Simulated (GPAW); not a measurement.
# Energy loss in MgO at growing momentum

Periclase (MgO), cubic, space group Fm3̄m (No. 225), a = 4.217 Å. GPAW computed the loss function with LDA in the random-phase approximation, with local fields, on 16 × 16 × 16 k-points and with Lorentzian lines of 0.20 eV full width. Each curve belongs to one momentum that the fast electron hands over, and is widened by a Gaussian of 0.8 eV, much as a spectrometer would do.

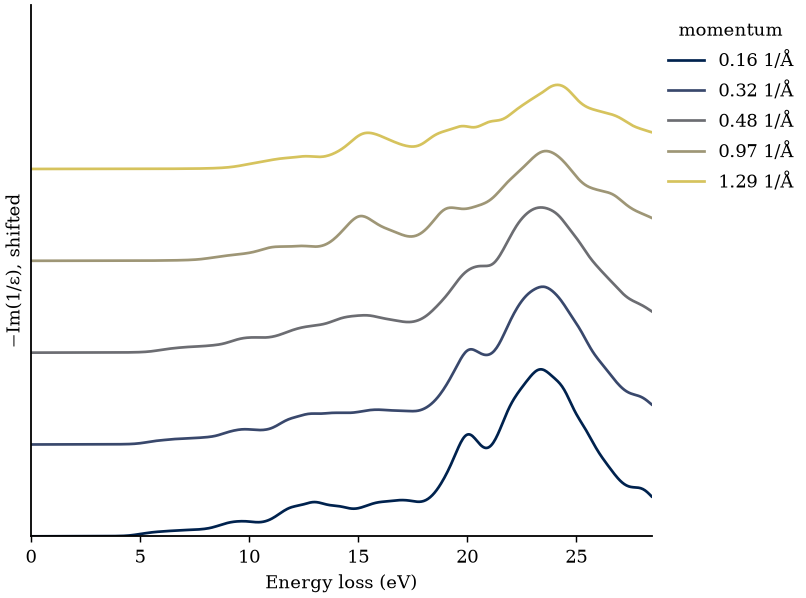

```
momentum (1/Å)  highest point (eV)  its height
          0.16                23.4        1.97
          0.32                23.5        1.86
          0.48                23.4        1.71
          0.97                23.6        1.29
          1.29                24.2        0.99
```

The highest point moves up with momentum, from 23.4 to 24.2 eV. Its height falls with each step. The momentum points along a body diagonal of the cube.

Small ripples in the curves can come from the mesh. LDA's too small a gap and the missing excitons shift and reshape the losses near the onset.

Wall times in the study that this comes from, which may hold more runs than are used here (GPAW, LDA, MgO, 2 atoms, cutoff 500 eV), all on 1 thread of Arm Neoverse V1, shared host:

| run | k-mesh | local-field cutoff | wall time |
| --- | --- | --- | --- |
| SCF | 9×9×9 | – | 4.6 s |
| states at fixed density | 16×16×16 | – | 23 s |
| loss spectrum | 16×16×16 | 50 eV | 35 s |

Each time is that of one step. Some steps read the files of earlier runs, which need not all be listed here.
